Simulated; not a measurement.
# Single-point calculation of WHCS4 (part 1 of 3)

System: WHCS4 (slab, 7 atoms in the cell).
Method: DFT, PBEsol, plane waves, PAW, spin-polarised.

The structure derives from a Materials Project entry.

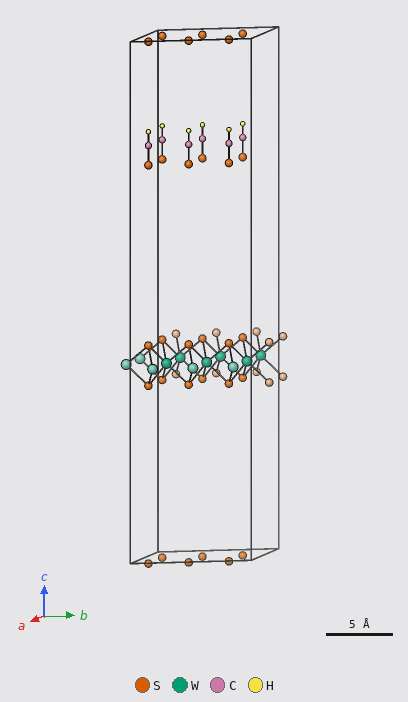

The structure (ball-and-stick view of the 2 × 3 repeat of the cell, with the vacuum cut short, seen slightly off an axis; neighbours outside the cell are drawn fainter). An atom can appear more than once, as a periodic image.

### Input
```yaml
crystal:
  lattice:
    - [3.1457762193, 0.0, 0.0]
    - [-1.5728881097, 2.7243221206, 0.0]
    - [0.0, 0.0, 50.8730412044]
  atoms:
    - { symbol: S, position: [0.6666666667, 0.3333333333, 0.1670826001] }
    - { symbol: S, position: [0.6666666667, 0.3333333333, 0.4387317842] }
    - { symbol: W, position: [0.3333333333, 0.6666666667, 0.4695340411] }
    - { symbol: S, position: [0.6666666667, 0.3333333333, 0.500329147] }
    - { symbol: S, position: [0.6666666667, 0.3333333333, 0.7759227399] }
    - { symbol: C, position: [0.6666666667, 0.3333333333, 0.8058526932], spin: 1.0 }
    - { symbol: H, position: [0.6666666667, 0.3333333333, 0.8270005546] }
basis:
  ecutwfc: 420
  ecutrho_ratio: 4
kpoints:
  mp_grid: { grid: [9, 9, 1] }
hamiltonian:
  xc: pbesol
scf:
  occupations: { method: gaussian, width: 0.05 }
  mixing: { algorithm: msr1, beta: 0.5, ndim: 16 }
output:
  forces: true
  eigenvalues: true
magnetization:
  spin_polarized: true
efield:
  axis: 3
  dipole_correction: true
  ramp_width: 0.04
```

Run on 2 threads of AMD EPYC (Zen 5), 32 GiB of memory available, shared host.

Launched with:
```bash
dft run input.yaml --threads 2 --pin off --max-ram 5120MiB --backend cpu --events-out ev --progress --plain --runs-dir out
```

### Output
```
Engine: dft, x86_64-unknown-linux-gnu
Pseudopotentials: kind: paw
Pseudopotential: S, paw, valence charge 6, recommended cutoff 420 eV (normal), S.paw
Pseudopotential: W, paw, valence charge 14, recommended cutoff 420 eV (normal), W.paw
Pseudopotential: C, paw, valence charge 4, recommended cutoff 420 eV (normal), C.paw
Pseudopotential: H, paw, valence charge 1, recommended cutoff 420 eV (normal), H.paw
Functional definition: PBEsol
  exchange = pbesol_x
  correlation = pbesol_c
Crystal: 7 atoms, lattice volume = 435.987 Å³
Basis set: ecut = 420 eV, 8427 PW (Γ), exchange–correlation on 48×48×720 points (8 copies of the dense FFT grid, shifted against one another)
Bands: 29, of which v1, the nominal top of the filled ones, is band 22 counted from 1 (21 counted from 0)
Symmetry: 6 space group operations
k-points: 12 of 81 (time reversal used)
Non-local potential: S, projectors of the file, l = 0: 2, l = 1: 2, l = 2: 2
Non-local potential: W, projectors of the file, l = 0: 3, l = 1: 2, l = 2: 2, l = 3: 1
Non-local potential: C, projectors of the file, l = 0: 2, l = 1: 2, l = 2: 1
Non-local potential: H, projectors of the file, l = 0: 2, l = 1: 1
PAW form: soft (Blöchl's): semilocal exchange-correlation on the pseudo side does not see the compensation charge
PAW frozen core: S, regenerated for the run's functional, and the local potential with it (the file was generated under x = pbe(κ = 0.804, μ = 0.2195149727645171), c = pbe(β = 0.06672455060314922))
PAW frozen core: W, regenerated for the run's functional, and the local potential with it (the file was generated under x = pbe(κ = 0.804, μ = 0.2195149727645171), c = pbe(β = 0.06672455060314922))
PAW frozen core: C, regenerated for the run's functional, and the local potential with it (the file was generated under x = pbe(κ = 0.804, μ = 0.2195149727645171), c = pbe(β = 0.06672455060314922))
PAW one-centre angular grid: S, 110 points (default); XC on 64 Gauss nodes
PAW one-centre angular grid: W, 590 points (default); XC on 64 Gauss nodes
PAW one-centre angular grid: C, 110 points (default); XC on 64 Gauss nodes
PAW one-centre angular grid: H, 110 points (default); XC on 64 Gauss nodes
Starting moments: Σ|m| = 1 μB on 1 of 7 sites
Initial wavefunctions: pseudopotential atomic-orbital guess
Functional: x = pbesol(κ = 0.804, μ = 0.12345679012345678), c = pbesol(β = 0.046)
```

Timing: the run behind this (7 atoms in its input) took 28 s of wall time on 2 threads of AMD EPYC 9R45 (Zen 5). The machine was shared, so the time is rough. The program was a development build.
